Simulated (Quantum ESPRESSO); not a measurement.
## KMnAs: cost and accuracy of the k mesh

Aim: see how far moments and order energies of KMnAs move with the k mesh, and what each rung costs.

Program: Quantum ESPRESSO 7.5. Level of theory: LDA; plane waves with GBRV 1.5 LDA potentials, no spin-orbit coupling (settings of the first rung). Results are calculated unless marked as measured.

## Step 1: The structure

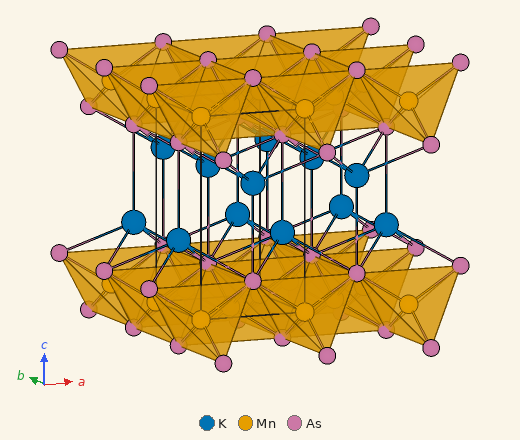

The starting structure, seen slightly off an axis (potassium blue, manganese orange, arsenic pink). 2×2×1 cells are drawn. Some periodic images of atoms are drawn too.

Structure file:

```cif
data_structure
_symmetry_space_group_name_H-M 'P4/nmm:1'
_symmetry_Int_Tables_number 129
_cell_length_a 4.3719
_cell_length_b 4.3719
_cell_length_c 7.9746
_cell_angle_alpha 90.000
_cell_angle_beta 90.000
_cell_angle_gamma 90.000
_cell_volume 152.42
loop_
_atom_site_label
_atom_site_type_symbol
_atom_site_symmetry_multiplicity
_atom_site_Wyckoff_symbol
_atom_site_fract_x
_atom_site_fract_y
_atom_site_fract_z
_atom_site_occupancy
K1 K 2 c 0.50000 0.00000 0.65286 1
Mn1 Mn 2 a 0.50000 0.50000 0.00000 1
As1 As 2 c 0.50000 0.00000 0.17073 1
```

The cell comes from Materials Project 2023-11-01, a database of computed structures, and need not be the stable phase.

## Step 2: Rung 1, start ferro ++

pw.in

```
&CONTROL
  calculation = 'scf'
  prefix = 'pwscf'
  outdir = './tmp'
  pseudo_dir = './pseudo'
  disk_io = 'nowf'
/
&SYSTEM
  ibrav = 0
  nat = 6
  ntyp = 3
  ecutwfc = 40
  ecutrho = 280
  nbnd = 43
  occupations = 'smearing'
  smearing = 'fd'
  degauss = 0.00734986
  nspin = 2
  starting_magnetization(1) = 0
  starting_magnetization(2) = 0.2333
  starting_magnetization(3) = 0
/
&ELECTRONS
  conv_thr = 1.2d-08
  electron_maxstep = 150
  mixing_beta = 0.3
/
ATOMIC_SPECIES
K      39.0983 k_lda_v1.4.uspp.F.UPF
Mn     54.9380 mn_lda_v1.5.uspp.F.UPF
As     74.9216 as_lda_v1.uspp.F.UPF
CELL_PARAMETERS bohr
   8.2616312833    0.0000000000    0.0000000000
   0.0000000000    8.2616312833    0.0000000000
   0.0000000000    0.0000000000   15.0698685350
ATOMIC_POSITIONS crystal
K       0.5000000000    0.0000000000    0.6528580000
K       0.0000000000    0.5000000000    0.3471420000
Mn      0.5000000000    0.5000000000    0.0000000000
Mn      0.0000000000    0.0000000000    0.0000000000
As      0.5000000000    0.0000000000    0.1707350000
As      0.0000000000    0.5000000000    0.8292650000
K_POINTS automatic
2 2 1 0 0 0
```

Command:

```console
$ OMP_NUM_THREADS=1 mpirun -n 2 pw.x -in pw.in > pw.out
```

What it wrote:

```text
Program PWSCF v.7.5 starts

     Message from routine setup:
     using ibrav=0 with symmetry is DISCOURAGED, use correct ibrav instead

     R & G space division:  proc/nbgrp/npool/nimage =       2
     Subspace diagonalization in iterative solution of the eigenvalue problem:

     Parallelization info
     --------------------
     sticks:   dense  smooth     PW     G-vecs:    dense   smooth      PW
     Min         757     434    126                40638    17570    2798
     Max         760     435    127                40639    17575    2799
     Sum        1517     869    253                81277    35145    5597

     Using Slab Decomposition

     bravais-lattice index     =            0
     lattice parameter (alat)  =       8.2616  a.u.
     unit-cell volume          =    1028.5871 (a.u.)^3
     number of atoms/cell      =            6
     number of atomic types    =            3
     number of electrons       =        58.00
     number of Kohn-Sham states=           43
     kinetic-energy cutoff     =      40.0000  Ry
     charge density cutoff     =     280.0000  Ry
     scf convergence threshold =      1.2E-08
     mixing beta               =       0.3000
     number of iterations used =            8  plain     mixing
     Exchange-correlation= SLA  PZ   NOGX NOGC
                           (   1   1   0   0   0   0   0)

     celldm(1)=   8.261631  celldm(2)=   0.000000  celldm(3)=   0.000000
     celldm(4)=   0.000000  celldm(5)=   0.000000  celldm(6)=   0.000000

     crystal axes: (cart. coord. in units of alat)
               a(1) = (   1.000000   0.000000   0.000000 )
               a(2) = (   0.000000   1.000000   0.000000 )
               a(3) = (   0.000000   0.000000   1.824079 )

     reciprocal axes: (cart. coord. in units 2 pi/alat)
               b(1) = (  1.000000  0.000000  0.000000 )
               b(2) = (  0.000000  1.000000  0.000000 )
               b(3) = (  0.000000  0.000000  0.548222 )

     PseudoPot. # 1 for K  read from file:
     k_lda_v1.4.uspp.F.UPF
     Pseudo is Ultrasoft + core correction, Zval =  9.0

     PseudoPot. # 2 for Mn read from file:
     mn_lda_v1.5.uspp.F.UPF
     Pseudo is Ultrasoft + core correction, Zval = 15.0

     PseudoPot. # 3 for As read from file:
     as_lda_v1.uspp.F.UPF
     Pseudo is Ultrasoft + core correction, Zval =  5.0

     atomic species   valence    mass     pseudopotential
     K                 9.00    39.09830     K ( 1.00)
     Mn               15.00    54.93800     Mn( 1.00)
     As                5.00    74.92160     As( 1.00)

     Starting magnetic structure
     atomic species   magnetization
     K               0.000
     Mn              0.233
     As              0.000

     16 Sym. Ops., with inversion, found ( 8 have fractional translation)

   Cartesian axes

     site n.     atom                  positions (alat units)
         1        K      tau(   1) = (   0.5000000   0.0000000   1.1908646  )
         2        K      tau(   2) = (   0.0000000   0.5000000   0.6332144  )
         3        Mn     tau(   3) = (   0.5000000   0.5000000   0.0000000  )
         4        Mn     tau(   4) = (   0.0000000   0.0000000   0.0000000  )
         5        As     tau(   5) = (   0.5000000   0.0000000   0.3114341  )
         6        As     tau(   6) = (   0.0000000   0.5000000   1.5126449  )

     number of k points=     3  Fermi-Dirac smearing, width (Ry)=  0.0073
                       cart. coord. in units 2pi/alat
        k(    1) = (   0.0000000   0.0000000   0.0000000), wk =   0.2500000
        k(    2) = (   0.0000000  -0.5000000   0.0000000), wk =   0.5000000
        k(    3) = (  -0.5000000  -0.5000000   0.0000000), wk =   0.2500000

     Dense  grid:    81277 G-vectors     FFT dimensions: (  48,  48,  81)

     Smooth grid:    35145 G-vectors     FFT dimensions: (  36,  36,  64)

     Check: negative core charge=   -0.000018
     Generating pointlists ...
     new r_m :   0.3205 (alat units)  2.6475 (a.u.) for type    1
     new r_m :   0.2430 (alat units)  2.0075 (a.u.) for type    2
     new r_m :   0.2430 (alat units)  2.0075 (a.u.) for type    3

     Initial potential from superposition of free atoms

     starting charge      55.9939, renormalised to      58.0000
     Starting wfcs are   50 randomized atomic wfcs

     Self-consistent Calculation

     iteration #  1     ecut=    40.00 Ry     beta= 0.30
     Davidson diagonalization with overlap
     ethr =  1.00E-02,  avg # of iterations =  7.3

     total energy              =    -611.55150227 Ry
     estimated scf accuracy    <      11.94255075 Ry

     total magnetization       =     4.05 Bohr mag/cell
     absolute magnetization    =     4.75 Bohr mag/cell

     iteration #  2     ecut=    40.00 Ry     beta= 0.30
     Davidson diagonalization with overlap
     ethr =  1.00E-02,  avg # of iterations =  3.7

     total energy              =    -613.37884564 Ry
     estimated scf accuracy    <      37.75793859 Ry

     total magnetization       =     0.93 Bohr mag/cell
     absolute magnetization    =     0.95 Bohr mag/cell

     [... further iterations left out ...]

     iteration # 14     ecut=    40.00 Ry     beta= 0.30
     Davidson diagonalization with overlap
     ethr =  3.80E-10,  avg # of iterations =  2.8

     total energy              =    -615.94541982 Ry
     estimated scf accuracy    <       0.00000004 Ry

     total magnetization       =     6.71 Bohr mag/cell
     absolute magnetization    =     7.32 Bohr mag/cell

     iteration # 15     ecut=    40.00 Ry     beta= 0.30
     Davidson diagonalization with overlap
     ethr =  6.83E-11,  avg # of iterations =  5.2

     Magnetic moment per site  (integrated on atomic sphere of radius R)
     atom   1 (R=0.320)  charge=  8.0699  magn=  0.0323
     atom   2 (R=0.320)  charge=  8.0699  magn=  0.0323
     atom   3 (R=0.243)  charge= 13.3106  magn=  3.1270
     atom   4 (R=0.243)  charge= 13.3106  magn=  3.1270
     atom   5 (R=0.243)  charge=  2.9911  magn= -0.1070
     atom   6 (R=0.243)  charge=  2.9911  magn= -0.1070

     End of self-consistent calculation

     [... lines left out ...]
     the Fermi energy is     6.9864 ev

!    total energy              =    -615.94541983 Ry
     estimated scf accuracy    <          7.4E-09 Ry
     smearing contrib. (-TS)   =      -0.01430973 Ry
     internal energy E=F+TS    =    -615.93111011 Ry

     The total energy is F=E-TS. E is the sum of the following terms:
     one-electron contribution =    -470.28911371 Ry
     hartree contribution      =     249.87010479 Ry
     xc contribution           =    -132.45984351 Ry
     ewald contribution        =    -263.05225768 Ry

     total magnetization       =     6.71 Bohr mag/cell
     absolute magnetization    =     7.32 Bohr mag/cell

     convergence has been achieved in  15 iterations

=------------------------------------------------------------------------------=
   JOB DONE.
=------------------------------------------------------------------------------=
```

It took 26 s on 2 MPI ranks of Intel Xeon 6975P-C (Granite Rapids), shared host; peak memory 0.43 GiB.

Spin moment in the atom's sphere by atom:

```
atom  spin moment in the atom's sphere (μB)
  K1                                   0.03
  K2                                   0.03
 Mn3                                   3.13
 Mn4                                   3.13
 As5                                  -0.11
 As6                                  -0.11
```

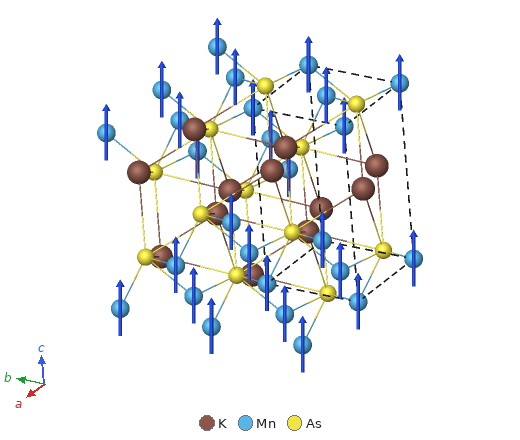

Spin moment in the atom's sphere as arrows, the longest 3.13 μB. Up and down stand for the sign. Arrows give size and sign along the axis of quantisation, drawn up and down the page. 2×2×1 cells are drawn. Some periodic images of atoms are drawn too.

This step gave:

| Quantity | Value |
| --- | --- |
| magnetization | 6.71 μB |
| final state | ferromagnetic |

## Step 3: Rung 1, start antiferro +-

pw.in: that of step 2 with these lines changed.

```diff
@@ -10,6 +10,6 @@
   nat = 6
-  ntyp = 3
+  ntyp = 4
   ecutwfc = 40
   ecutrho = 280
-  nbnd = 43
+  nbnd = 39
   occupations = 'smearing'
@@ -20,3 +20,4 @@
   starting_magnetization(2) = 0.2333
-  starting_magnetization(3) = 0
+  starting_magnetization(3) = -0.2333
+  starting_magnetization(4) = 0
 /
@@ -29,3 +30,4 @@
 K      39.0983 k_lda_v1.4.uspp.F.UPF
-Mn     54.9380 mn_lda_v1.5.uspp.F.UPF
+Mn1    54.9380 mn_lda_v1.5.uspp.F.UPF
+Mn2    54.9380 mn_lda_v1.5.uspp.F.UPF
 As     74.9216 as_lda_v1.uspp.F.UPF
@@ -38,4 +40,4 @@
 K       0.0000000000    0.5000000000    0.3471420000
-Mn      0.5000000000    0.5000000000    0.0000000000
-Mn      0.0000000000    0.0000000000    0.0000000000
+Mn1     0.5000000000    0.5000000000    0.0000000000
+Mn2     0.0000000000    0.0000000000    0.0000000000
 As      0.5000000000    0.0000000000    0.1707350000
```

What it wrote:

```text
     [... lines left out ...]
Program PWSCF v.7.5 starts
     [... lines left out ...]
     number of atoms/cell      =            6
     [... lines left out ...]
     number of electrons       =        58.00
     number of Kohn-Sham states=           39
     kinetic-energy cutoff     =      40.0000  Ry
     charge density cutoff     =     280.0000  Ry
     scf convergence threshold =      1.2E-08
     [... lines left out ...]
      8 Sym. Ops. (no inversion) found
     [... lines left out ...]
     number of k points=     3  Fermi-Dirac smearing, width (Ry)=  0.0073
     [... lines left out ...]
     iteration # 18     ecut=    40.00 Ry     beta= 0.30
     [... lines left out ...]
     Magnetic moment per site  (integrated on atomic sphere of radius R)
     atom   1 (R=0.320)  charge=  8.0609  magn= -0.0000
     atom   2 (R=0.320)  charge=  8.0609  magn= -0.0000
     atom   3 (R=0.243)  charge= 13.2915  magn=  3.4575
     atom   4 (R=0.243)  charge= 13.2908  magn= -3.4574
     atom   5 (R=0.243)  charge=  3.0232  magn=  0.0000
     atom   6 (R=0.243)  charge=  3.0232  magn=  0.0000
     [... lines left out ...]
     the Fermi energy is     6.9096 ev
!    total energy              =    -615.97965463 Ry
     estimated scf accuracy    <          2.2E-09 Ry
     smearing contrib. (-TS)   =      -0.00493465 Ry
     [... lines left out ...]
     total magnetization       =    -0.00 Bohr mag/cell
     absolute magnetization    =     7.72 Bohr mag/cell
     convergence has been achieved in  18 iterations
```

Elapsed: 34 s, on 2 MPI ranks; peak memory 0.43 GiB.

Spin moment in the atom's sphere by atom:

```
atom  spin moment in the atom's sphere (μB)
  K1                                   0.00
  K2                                   0.00
 Mn3                                   3.46
 Mn4                                  -3.46
 As5                                   0.00
 As6                                   0.00
```

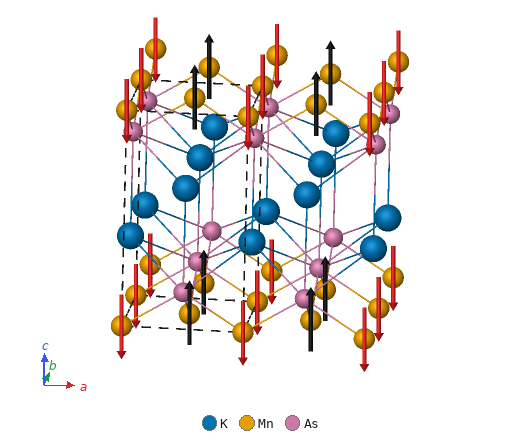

Spin moment in the atom's sphere as arrows, the longest 3.46 μB. Up and down stand for the sign. Arrows give size and sign along the axis of quantisation, drawn up and down the page. The two directions have two colours. 2×2×1 cells are drawn. Some periodic images of atoms are drawn too.

Numbers from this step:

```yaml
magnetization: 0 μB
final_state: antiferromagnetic
```

## Step 4: Rung 2, start ferro ++

pw.in

```
&CONTROL
  calculation = 'scf'
  prefix = 'pwscf'
  outdir = './tmp'
  pseudo_dir = './pseudo'
  disk_io = 'nowf'
/
&SYSTEM
  ibrav = 0
  nat = 6
  ntyp = 3
  ecutwfc = 40
  ecutrho = 280
  nbnd = 43
  occupations = 'smearing'
  smearing = 'fd'
  degauss = 0.00734986
  nspin = 2
  starting_magnetization(1) = 0
  starting_magnetization(2) = 0.2333
  starting_magnetization(3) = 0
/
&ELECTRONS
  conv_thr = 1.2d-08
  electron_maxstep = 150
  mixing_beta = 0.3
/
ATOMIC_SPECIES
K      39.0983 k_lda_v1.4.uspp.F.UPF
Mn     54.9380 mn_lda_v1.5.uspp.F.UPF
As     74.9216 as_lda_v1.uspp.F.UPF
CELL_PARAMETERS bohr
   8.2616312833    0.0000000000    0.0000000000
   0.0000000000    8.2616312833    0.0000000000
   0.0000000000    0.0000000000   15.0698685350
ATOMIC_POSITIONS crystal
K       0.5000000000    0.0000000000    0.6528580000
K       0.0000000000    0.5000000000    0.3471420000
Mn      0.5000000000    0.5000000000    0.0000000000
Mn      0.0000000000    0.0000000000    0.0000000000
As      0.5000000000    0.0000000000    0.1707350000
As      0.0000000000    0.5000000000    0.8292650000
K_POINTS automatic
4 4 2 0 0 0
```

Command:

```console
$ OMP_NUM_THREADS=1 mpirun -n 2 pw.x -nk 2 -in pw.in > pw.out
```

What it wrote:

```text
     [... lines left out ...]
Program PWSCF v.7.5 starts
     [... lines left out ...]
     number of atoms/cell      =            6
     [... lines left out ...]
     number of electrons       =        58.00
     number of Kohn-Sham states=           43
     kinetic-energy cutoff     =      40.0000  Ry
     charge density cutoff     =     280.0000  Ry
     scf convergence threshold =      1.2E-08
     [... lines left out ...]
     16 Sym. Ops., with inversion, found ( 8 have fractional translation)
     [... lines left out ...]
     number of k points=    12  Fermi-Dirac smearing, width (Ry)=  0.0073
     [... lines left out ...]
     iteration # 15     ecut=    40.00 Ry     beta= 0.30
     [... lines left out ...]
     Magnetic moment per site  (integrated on atomic sphere of radius R)
     atom   1 (R=0.320)  charge=  8.0694  magn=  0.0369
     atom   2 (R=0.320)  charge=  8.0694  magn=  0.0369
     atom   3 (R=0.243)  charge= 13.2963  magn=  3.4943
     atom   4 (R=0.243)  charge= 13.2963  magn=  3.4943
     atom   5 (R=0.243)  charge=  3.0085  magn= -0.0397
     atom   6 (R=0.243)  charge=  3.0085  magn= -0.0397
     [... lines left out ...]
     the Fermi energy is     6.9119 ev
!    total energy              =    -615.96180957 Ry
     estimated scf accuracy    <       0.00000001 Ry
     smearing contrib. (-TS)   =      -0.01034200 Ry
     [... lines left out ...]
     total magnetization       =     7.80 Bohr mag/cell
     absolute magnetization    =     8.05 Bohr mag/cell
     convergence has been achieved in  15 iterations
```

Run time: 49 s. Hardware: 2 MPI ranks; peak memory 0.54 GiB; 98 s of CPU time.

Read from the output:

| Quantity | Value |
| --- | --- |
| magnetization | 7.798 μB |
| final state | ferromagnetic |
| largest moment | 3.494 μB |

## Step 5: Rung 2, start antiferro +-

pw.in: that of step 4 with these lines changed.

```diff
@@ -10,6 +10,6 @@
   nat = 6
-  ntyp = 3
+  ntyp = 4
   ecutwfc = 40
   ecutrho = 280
-  nbnd = 43
+  nbnd = 39
   occupations = 'smearing'
@@ -20,3 +20,4 @@
   starting_magnetization(2) = 0.2333
-  starting_magnetization(3) = 0
+  starting_magnetization(3) = -0.2333
+  starting_magnetization(4) = 0
 /
@@ -29,3 +30,4 @@
 K      39.0983 k_lda_v1.4.uspp.F.UPF
-Mn     54.9380 mn_lda_v1.5.uspp.F.UPF
+Mn1    54.9380 mn_lda_v1.5.uspp.F.UPF
+Mn2    54.9380 mn_lda_v1.5.uspp.F.UPF
 As     74.9216 as_lda_v1.uspp.F.UPF
@@ -38,4 +40,4 @@
 K       0.0000000000    0.5000000000    0.3471420000
-Mn      0.5000000000    0.5000000000    0.0000000000
-Mn      0.0000000000    0.0000000000    0.0000000000
+Mn1     0.5000000000    0.5000000000    0.0000000000
+Mn2     0.0000000000    0.0000000000    0.0000000000
 As      0.5000000000    0.0000000000    0.1707350000
```

What it wrote:

```text
     [... lines left out ...]
Program PWSCF v.7.5 starts
     [... lines left out ...]
     number of atoms/cell      =            6
     [... lines left out ...]
     number of electrons       =        58.00
     number of Kohn-Sham states=           39
     kinetic-energy cutoff     =      40.0000  Ry
     charge density cutoff     =     280.0000  Ry
     scf convergence threshold =      1.2E-08
     [... lines left out ...]
      8 Sym. Ops. (no inversion) found
     [... lines left out ...]
     number of k points=    12  Fermi-Dirac smearing, width (Ry)=  0.0073
     [... lines left out ...]
     iteration # 17     ecut=    40.00 Ry     beta= 0.30
     [... lines left out ...]
     Magnetic moment per site  (integrated on atomic sphere of radius R)
     atom   1 (R=0.320)  charge=  8.0623  magn= -0.0000
     atom   2 (R=0.320)  charge=  8.0623  magn= -0.0000
     atom   3 (R=0.243)  charge= 13.2900  magn=  3.5508
     atom   4 (R=0.243)  charge= 13.2893  magn= -3.5507
     atom   5 (R=0.243)  charge=  3.0232  magn=  0.0000
     atom   6 (R=0.243)  charge=  3.0232  magn=  0.0000
     [... lines left out ...]
     the Fermi energy is     6.9310 ev
!    total energy              =    -616.01481516 Ry
     estimated scf accuracy    <          9.2E-09 Ry
     smearing contrib. (-TS)   =      -0.00150739 Ry
     [... lines left out ...]
     total magnetization       =    -0.00 Bohr mag/cell
     absolute magnetization    =     7.92 Bohr mag/cell
     convergence has been achieved in  17 iterations
```

It took 56 s on 2 MPI ranks; peak memory 0.53 GiB.

Numbers from this step:

```yaml
magnetization: 0 μB
final_state: antiferromagnetic
largest_moment: 3.551 μB
```

[end of part 1 of 2]

[Logs and program files are shortened in this print: banners, set-up blocks, solver, clock and traceback lines can be left out without a mark of their own.]

[Logs are printed without paths, hosts, clocks, repeated set-up lines and the standing remarks that a program may print on its own settings, such as how far it seeks lower states.]

[Hosts, paths, dates, database ids (printed as entryN), source tags and the programs' standing remarks are cut or masked in the printed files.]

[Where a cell is said to come from a database of computed structures, the database is the Materials Project.]
